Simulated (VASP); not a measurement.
# Single-point calculation of MgO

The run: single-point calculation of MgO (P6₃mc, 4 atoms in the cell). Method and program: Kohn-Sham DFT of a periodic cell, r2SCAN, VASP PAW PBE potentials, hard, no spin polarisation (VASP 6.6.1).

The structure derives from a Materials Project entry. It belongs to a series of runs on one base structure; here: grid = ENCUT=700 k=4x4x2 ISMEAR=0 SIGMA=0.05 PREC=Accurate EDIFF=1e-06 LREAL=False ADDGRID=False LASPH=True.

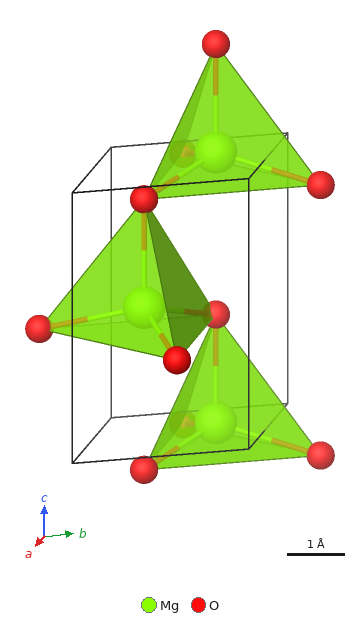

Figure 1. The structure as given in the input (polyhedral view of the cell of the calculation, seen slightly off an axis; polyhedra are completed across the faces of the cell).

**Key numbers**

```tsv
quantity	value
outcome	converged
space group (tolerance 0.01 Å)	P6₃mc (186)
electrons treated	16
free energy	−31.8458 eV
Fermi energy	1.352 eV
gap on the k-point mesh	4.11 eV
pressure	−9.66 GPa
largest force (length of the vector)	0.032 eV/Å
hardware	1 thread of AMD EPYC (Zen 3), 200 GiB of memory available, shared host
wall time	78 s
peak memory	0.17 GiB
```

**Notes**

Settings chosen away from the usual ones: grid = ENCUT=700 k=4x4x2 ISMEAR=0 SIGMA=0.05 PREC=Accurate EDIFF=1e-06 LREAL=False ADDGRID=False LASPH=True. The settings depart from the standard set-up of this series, which can bear on the numbers.

**INCAR**
```
SYSTEM = MgO
  PREC = Accurate
  ENCUT = 700
  EDIFF = 1E-6
  ISMEAR = 0
  SIGMA = 0.05
  LREAL = .False.
  LASPH = .True.
  NELM = 100
  ALGO = Normal
  ISIF = 2
  LWAVE = .False.
  LCHARG = .False.
  METAGGA = R2SCAN
  LMIXTAU = .True.
  NBANDS = 16
  ADDGRID = .False.
```

**KPOINTS**
```
Automatic mesh
0
Gamma
  4 4 2
  0 0 0
```

**POSCAR**
```
MgO
1.0
    3.3077869865      0.0000000000      0.0000000000
   -1.6538934933      2.8646275606      0.0000000000
    0.0000000000      0.0000000000      4.9828816700
Mg O
2 2
Direct
    0.6666666667      0.3333333333      0.5021597400
    0.3333333333      0.6666666667      0.0021597400
    0.6666666667      0.3333333333      0.9024402600
    0.3333333333      0.6666666667      0.4024402600
```

Run as:
```bash
cat potpaw_PBE.64/Mg/POTCAR potpaw_PBE.64/O_h/POTCAR > POTCAR
mpirun -np 1 vasp_std > vasp.out
```

**OSZICAR**
```
N       E                     dE             d eps       ncg     rms          rms(c)
DAV:   1     0.101504998202E+03    0.10150E+03   -0.88896E+03   256   0.116E+03
DAV:   2    -0.282284783355E+02   -0.12973E+03   -0.11498E+03   432   0.229E+02
DAV:   3    -0.409917483264E+02   -0.12763E+02   -0.12699E+02   288   0.792E+01
DAV:   4    -0.410997354407E+02   -0.10799E+00   -0.10797E+00   312   0.792E+00
DAV:   5    -0.411007182405E+02   -0.98280E-03   -0.98280E-03   288   0.749E-01    0.115E+01
DAV:   6    -0.324458007675E+02    0.86549E+01   -0.12993E+01   256   0.287E+01    0.445E+00
DAV:   7    -0.305730194838E+02    0.18728E+01   -0.12196E+00   264   0.128E+01    0.217E+00
DAV:   8    -0.345280985294E+02   -0.39551E+01   -0.31053E+00   264   0.136E+01    0.401E+00
DAV:   9    -0.321277371229E+02    0.24004E+01   -0.16091E+00   256   0.114E+01    0.188E-01
DAV:  10    -0.317685949153E+02    0.35914E+00   -0.13314E-01   272   0.399E+00    0.863E-01
DAV:  11    -0.317807369629E+02   -0.12142E-01   -0.33294E-02   256   0.156E+00    0.244E-01
DAV:  12    -0.318218657426E+02   -0.41129E-01   -0.16876E-02   256   0.131E+00    0.917E-02
DAV:  13    -0.318449850440E+02   -0.23119E-01   -0.12044E-02   256   0.114E+00    0.459E-02
DAV:  14    -0.318456917203E+02   -0.70668E-03   -0.19593E-04   272   0.149E-01    0.353E-02
DAV:  15    -0.318458009651E+02   -0.10924E-03   -0.29261E-04   256   0.163E-01    0.107E-02
DAV:  16    -0.318458314870E+02   -0.30522E-04   -0.67510E-05   256   0.961E-02    0.198E-03
DAV:  17    -0.318458527526E+02   -0.21266E-04   -0.58611E-06   256   0.274E-02    0.420E-03
DAV:  18    -0.318458442479E+02    0.85047E-05   -0.14567E-06   192   0.140E-02    0.663E-04
DAV:  19    -0.318458486934E+02   -0.44455E-05   -0.14159E-06   192   0.115E-02    0.785E-04
DAV:  20    -0.318458479746E+02    0.71885E-06   -0.13061E-07   128   0.309E-03
   1 F= -.31845848E+02 E0= -.31845848E+02  d E =-.101775E-16
```

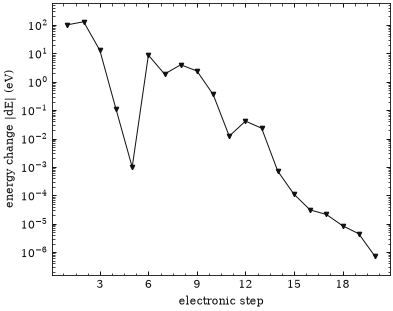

Figure 2. Convergence of the self-consistent field: energy change |dE| against the electronic step. It takes 20 electronic steps. The density is held fixed in the first few steps, and dE rises again when its update begins.

**Parts of OUTCAR**
```
SYSTEM = MgO
   PREC = Accurate
   ENCUT = 700
   EDIFF = 1E-6
   ISMEAR = 0
   LREAL = .False.
   LASPH = .True.
   NELM = 100
   ISIF = 2
   METAGGA = R2SCAN

 Found      8 irreducible k-points:

 Following reciprocal coordinates:
            Coordinates               Weight
  0.000000  0.000000  0.000000      1.000000
  0.250000  0.000000  0.000000      6.000000
  0.500000  0.000000  0.000000      3.000000
  0.250000  0.250000  0.000000      6.000000
  0.000000  0.000000  0.500000      1.000000
  0.250000  0.000000  0.500000      6.000000
   k-points           NKPTS =      8   k-points in BZ     NKDIM =      8   number of bands    NBANDS=     16
   number of dos      NEDOS =    301   number of ions     NIONS =      4
   total plane-waves  NPLWV =  43200
   dimension x,y,z NGX =    30 NGY =   30 NGZ =   48
   dimension x,y,z NGXF=    60 NGYF=   60 NGZF=   96
   ions per type =               2   2
   NGX,Y,Z   is equivalent  to a cutoff of  15.08, 15.08, 16.01 a.u.
   NGXF,Y,Z  is equivalent  to a cutoff of  30.16, 30.16, 32.03 a.u.
 SYSTEM =  MgO
   PREC   = accura    normal or accurate (medium, high low for compatibility)
   ISTART =      0    job   : 0-new  1-cont  2-samecut
   ICHARG =      2    charge: 1-file 2-atom 10-const
   ISPIN  =      1    spin polarized calculation?
   LNONCOLLINEAR =      F non collinear calculations
   LSORBIT =      F    spin-orbit coupling
   LASPH  =      T    aspherical Exc in radial PAW
   ENCUT  =  700.0 eV  51.45 Ry    7.17 a.u.   7.14  7.14 10.75*2*pi/ulx,y,z
   NELM   =    100;   NELMIN=  2; NELMDL= -5     # of ELM steps
   EDIFF  = 0.1E-05   stopping-criterion for ELM
   LREAL  =      F    real-space projection
   EDIFFG = 0.1E-04   stopping-criterion for IOM
   NSW    =      0    number of steps for IOM
   IBRION =     -1    ionic relax: 0-MD 1-quasi-New 2-CG
   NFREE  =      0    steps in history (QN), initial steepest desc. (CG)
   ISIF   =      2    stress and relaxation
   ISYM   =      2    0-nonsym 1-usesym 2-fastsym
   POTIM  = 0.5000    time-step for ionic-motion
   TEBEG  =    0.0;   TEEND  =   0.0 temperature during run
   PSTRESS=    0.0 pullay stress
   NELECT =      16.0000    total number of electrons
   NUPDOWN=      -1.0000    fix difference up-down
   EMIN   =  10.00;   EMAX   =-10.00  energy-range for DOS
   EFERMI =   0.00;   METHOD = LEGACY
   ISMEAR =     0;   SIGMA  =   0.05  broadening in eV -4-tet -1-fermi 0-gaus
   EFERMI_NEDOS =   21; number of points for ismear=-14 and -15
   IALGO  =     38    algorithm
   IMIX   =      4    mixing-type and parameters
     AMIX     =   0.40;   BMIX     =  1.00
     AMIX_MAG =   1.60;   BMIX_MAG =  1.00
  volume/ion in A,a.u.               =      11.80        79.66
  Fermi-wavevector in a.u.,A,eV,Ry     =   1.141351  2.156842 17.724080  1.302683
  Thomas-Fermi vector in A             =   2.278052
   LORBIT       =      0    0 simple, 1 ext, 2 COOP (PROOUT), +10 PAW based schemes
   METAGGA = R2SCAN    functional components
   LHFCALC =     F    Hartree Fock is set to
   AEXX    =    0.0000 exact exchange contribution
   IVDW    =     0    specifies the selected vdW correction
   LEPSILON=     F    determine dielectric tensor
   LRPA    =     F    only Hartree local field effects (RPA)
 non-spin polarized calculation
 Gauss-broadening in eV      SIGMA  =   0.05
  energy-cutoff  :      700.00
  volume of cell :       47.22
 maximum number of plane-waves:      2014
 NGX is ok and might be reduce to    30
   NGX = 15   NGY = 15   NGZ = 21

 number of electron      15.9999996 magnetization

 Free energy of the ion-electron system (eV)
  ---------------------------------------------------
  ext. energy  EPLUGINS =         0.00000000
  ---------------------------------------------------
  free energy    TOTEN  =       -31.84584797 eV

  energy without entropy =      -31.84584797  energy(sigma->0) =      -31.84584797

 E-fermi :   1.3517     XC(G=0): -10.2018     alpha+bet :-10.7140

 val. band max:        1.0684018967   @ k =   0.0000   0.0000   0.0000
 cond. band min:       5.1802076244   @ k =   0.0000   0.0000   0.0000
 fundamental gap:      4.1118057277
 Fermi energy:         1.3516532158

 k-point     1 :       0.0000    0.0000    0.0000
  band No.  band energies     occupation
      1     -16.1883      2.00000
      2     -15.4072      2.00000
      3      -2.2141      2.00000
      4       0.2693      2.00000
      5       0.2693      2.00000
      6       0.6107      2.00000
      7       0.6107      2.00000
      8       1.0684      2.00000
      9       5.1802      0.00000
     10      10.4448      0.00000
     11      12.2691      0.00000
     12      16.0933      0.00000
     13      16.0933      0.00000
     14      18.0978      0.00000
     15      18.6045      0.00000
     16      18.6045      0.00000

 k-point     2 :       0.2500    0.0000    0.0000
  band No.  band energies     occupation
      1     -15.9209      2.00000
      2     -15.3349      2.00000
      3      -1.6516      2.00000
      4      -1.0031      2.00000
      5      -0.4263      2.00000
      6      -0.0361      2.00000
      7       0.6007      2.00000
      8       0.8231      2.00000
      9       7.2889      0.00000
     10      11.1650      0.00000
     11      11.9657      0.00000
     12      13.1824      0.00000
     13      15.3938      0.00000
     14      16.7165      0.00000
     15      17.0155      0.00000
     16      17.4497      0.00000

 k-point     3 :       0.5000    0.0000    0.0000
  band No.  band energies     occupation
      1     -15.5707      2.00000
      2     -15.3300      2.00000
      3      -2.0386      2.00000
      4      -1.1317      2.00000
      5      -0.6987      2.00000
      6      -0.2711      2.00000
      7       0.2357      2.00000
      8       0.5392      2.00000
      9       9.5385      0.00000
     10       9.9080      0.00000
     11      11.1130      0.00000
     12      12.7863      0.00000
     13      14.9241      0.00000
     14      15.9322      0.00000
     15      16.3175      0.00000
     16      18.1267      0.00000

 k-point     4 :       0.2500    0.2500    0.0000
  band No.  band energies     occupation
      1     -15.5814      2.00000
      2     -15.3216      2.00000
      3      -1.6804      2.00000
      4      -1.0660      2.00000
      5      -0.7205      2.00000
      6      -0.4683      2.00000
      7       0.0479      2.00000
      8       0.3242      2.00000
      9       9.4605      0.00000
     10      10.3571      0.00000
     11      11.5674      0.00000
     12      13.0670      0.00000
     13      14.5203      0.00000
     14      15.3235      0.00000
     15      16.0147      0.00000
     16      18.2324      0.00000

 k-point     5 :       0.0000    0.0000    0.5000
  band No.  band energies     occupation
      1     -15.8114      2.00000
      2     -15.8114      2.00000
      3      -0.9365      2.00000
      4      -0.9365      2.00000
      5       0.4297      2.00000
      6       0.4297      2.00000
      7       0.4297      2.00000
      8       0.4297      2.00000
      9       7.7279      0.00000
     10       7.7279      0.00000
     11      15.2823      0.00000
     12      15.2823      0.00000
     13      16.5958      0.00000
     14      16.5958      0.00000
     15      16.5958      0.00000
     16      16.5958      0.00000

 k-point     6 :       0.2500    0.0000    0.5000
  band No.  band energies     occupation
      1     -15.6312      2.00000
      2     -15.6312      2.00000
      3      -1.4543      2.00000
      4      -1.4543      2.00000
      5       0.2530      2.00000
      6       0.2530      2.00000
      7       0.2676      2.00000
      8       0.2676      2.00000
      9       8.6740      0.00000
     10       8.6740      0.00000
     11      13.5673      0.00000
     12      13.5673      0.00000
     13      16.3061      0.00000
     14      16.3061      0.00000
     15      17.0608      0.00000
     16      17.0608      0.00000

 [... further k-points ...]

------------------------ aborting loop because EDIFF is reached ----------------------------------------

  FORCE on cell =-STRESS in cart. coord.  units (eV):
  Direction    XX          YY          ZZ          XY          YZ          ZX
  --------------------------------------------------------------------------------------
  -------------------------------------------------------------------------------------
  Total       -2.8861041     -2.8861041     -2.7669112      0.0000000      0.0000000      0.0000000
  in kB      -97.9346313    -97.9346313    -93.8900412      0.0000000      0.0000000      0.0000000
  external PRESSURE =     -96.5864346 kB  Pullay stress =       0.0000000 kB

 VOLUME and BASIS-vectors are now :
 -----------------------------------------------------------------------------
  energy-cutoff  :      700.00
  volume of cell :       47.22
      direct lattice vectors                 reciprocal lattice vectors
     3.307786987  0.000000000  0.000000000     0.302316928  0.174542760  0.000000000
    -1.653893493  2.864627561  0.000000000     0.000000000  0.349085519  0.000000000
     0.000000000  0.000000000  4.982881670     0.000000000  0.000000000  0.200687086

 POSITION                                       TOTAL-FORCE (eV/Angst)
 -----------------------------------------------------------------------------------
      1.65389      0.95488      2.50220         0.000000     -0.000000      0.031737
     -0.00000      1.90975      0.01076        -0.000000      0.000000      0.031737
      1.65389      0.95488      4.49675        -0.000000      0.000000     -0.031737
     -0.00000      1.90975      2.00531         0.000000      0.000000     -0.031737
 -----------------------------------------------------------------------------------
    total drift:                                0.000000      0.000001      0.007840

  FREE ENERGIE OF THE ION-ELECTRON SYSTEM (eV)
  ---------------------------------------------------
  free  energy   TOTEN  =       -31.8458479746 eV

  energy  without entropy=      -31.8458479746  energy(sigma->0) =      -31.84584797
```

**CONTCAR**
```
MgO
   1.00000000000000
     3.3077869865000000    0.0000000000000000    0.0000000000000000
    -1.6538934933000000    2.8646275605999998    0.0000000000000000
     0.0000000000000000    0.0000000000000000    4.9828816700000003
  Mg              O
     2     2
Direct
     0.6666666667000030    0.3333333332999970    0.5021597400000033
     0.3333333332999970    0.6666666667000030    0.0021597400000033
     0.6666666667000030    0.3333333332999970    0.9024402599999988
     0.3333333332999970    0.6666666667000030    0.4024402599999988

  0.00000000E+00  0.00000000E+00  0.00000000E+00
  0.00000000E+00  0.00000000E+00  0.00000000E+00
  0.00000000E+00  0.00000000E+00  0.00000000E+00
  0.00000000E+00  0.00000000E+00  0.00000000E+00
```
